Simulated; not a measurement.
# The band structure of La₂O₃

La₂O₃ in the trigonal space group P3̄m1, with a = 3.931 Å and c = 6.112 Å. These bands were calculated with the LDA functional (a plane-wave cutoff of 420 eV and 6 × 6 × 4 k-points). Dots are the computed points. Zero is the top of the valence band.

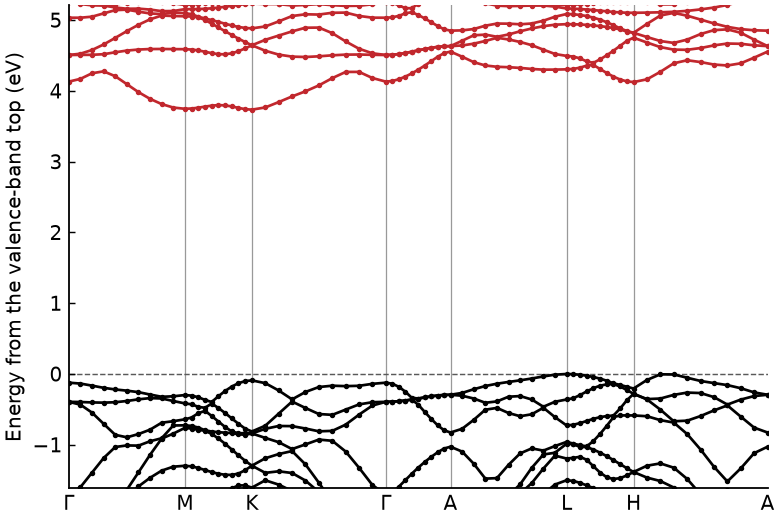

Along this path the valence-band top lies at L and the conduction-band bottom at K. That makes an indirect gap of 3.73 eV. Vertical transitions start at 3.83 eV, at K. Another maximum, between H and A (about 20 % of the way from H), lies only 5 meV lower. Another minimum, at M, lies only 12 meV higher. LDA as a rule gives too small a gap, so the measured one is probably larger.

| point | highest filled (eV) | lowest empty (eV) | difference (eV) |
| --- | --- | --- | --- |
| Γ | −0.12 | 4.13 | 4.25 |
| M | −0.30 | 3.75 | 4.04 |
| K | −0.09 | 3.73 | 3.83 |
| A | −0.29 | 4.55 | 4.85 |
| L | 0.00 | 4.30 | 4.30 |
| H | −0.21 | 4.12 | 4.33 |

Measured cost: 7.1 s on 1 × NVIDIA H100 80GB HBM3 (shared by up to 6 runs) with 3 threads of AMD EPYC 7R13 (Zen 3), shared host (SCF and bands, LDA, La2O3, 5 atoms, k-mesh 6×6×4, cutoff 420 eV).
